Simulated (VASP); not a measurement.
# YCrO₄: density of states by spin

YCrO₄, tetragonal, space group I4₁/amd (No. 141); a = 7.111 Å and c = 6.208 Å. Calculated in VASP with the PBEsol+U functional (6 × 6 × 6 k-points). An effective U acts on Cr d (3 eV). Moments: Cr 1.0 μB, all in one direction; whether another order lies lower isn't shown here. The curves are smoothed (Gaussian, σ = 0.1 eV). Projections count the spheres around the atoms.

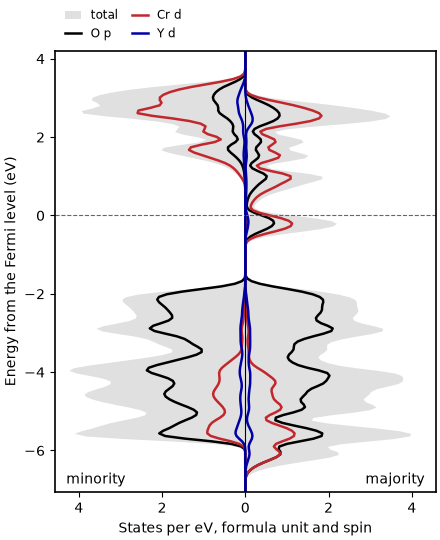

Filled majority states outnumber filled minority ones by 1.00 per formula unit: that is the net spin moment in μB. Only majority states cross the Fermi level; the other spin has a gap of about 2.7 eV there, so the calculation gives a half-metal. Averaged over filled and empty states, the Cr d states of the two spins are centred at −1.3 and 0.1 eV, an exchange splitting of 1.4 eV, to which U adds. A measurement may find a gap here, which a calculation loses easily through its functional, its magnetic order or a cell that keeps atoms alike.

Measured cost: 3.8 min on 8 MPI ranks of Intel Xeon 6975P-C (Granite Rapids), shared host (VASP, SCF and DOS, PBEsol+U, spin-polarised, YCrO4, 12 atoms, k-mesh 6×6×6, cutoff 520 eV).
